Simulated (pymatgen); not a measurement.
# BaAlBO₃F₂: X-ray and neutron lines compared

BaAlBO₃F₂, hexagonal, space group P6̄2c (No. 190), with a = 4.881 Å and c = 9.385 Å (computed by DFT). Both patterns were computed from this one structure by kinematic theory, for Co Kα radiation (1.7903 Å) and neutrons of 1.622 Å (nuclear scattering alone). The axis Q = 4π sin θ/λ doesn’t depend on the wavelength, so lines of the same planes stand at the same place.

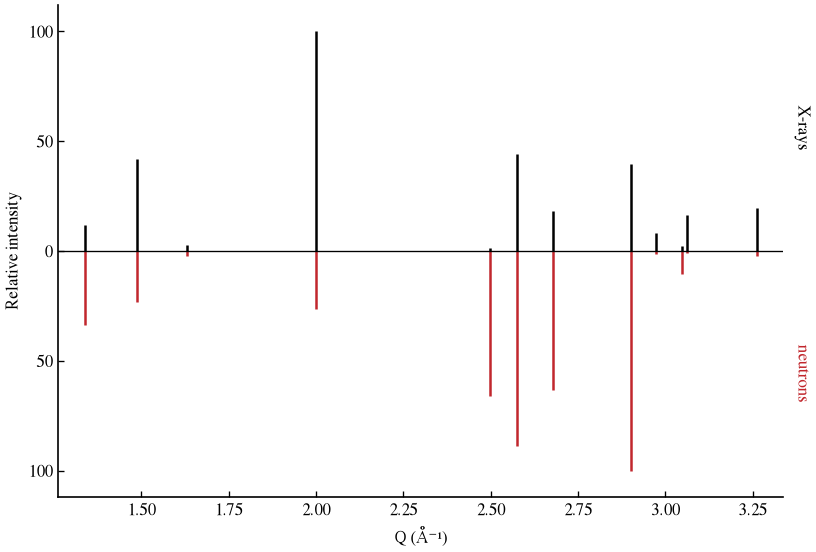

In the range that both cover, (102) (d = 3.141 Å) is the strongest line with X-rays and (112) (d = 2.165 Å) with neutrons. (103) goes from 1 % with X-rays to 66 % with neutrons. (102) goes from 100 % with X-rays to 26 % with neutrons. X-rays scatter from electrons, so Ba with 56 of them outweighs B with 5, and the atoms' scattering falls off towards high Q. Neutrons scatter from nuclei, without such a fall-off, and with scattering lengths that have nothing to do with the number of electrons: 5.1 fm for Ba, 3.4 fm for Al, 5.7 fm for F, 5.8 fm for O and 5.3 fm for B. The X-ray pattern was computed with B factors of 0.5 to 1.0 Å², the neutron pattern with B factors of 0.6 to 0.8 Å². Both patterns are scaled to their strongest line in the range shown; lines under about 1 % are missing.

Run times and hardware (pymatgen, BaAlBO3F2), all on 1 thread of Arm Neoverse V1, shared host:

| run | wall time |
| --- | --- |
| X-ray powder pattern | 1.5 s |
| neutron powder pattern | 1.5 s |
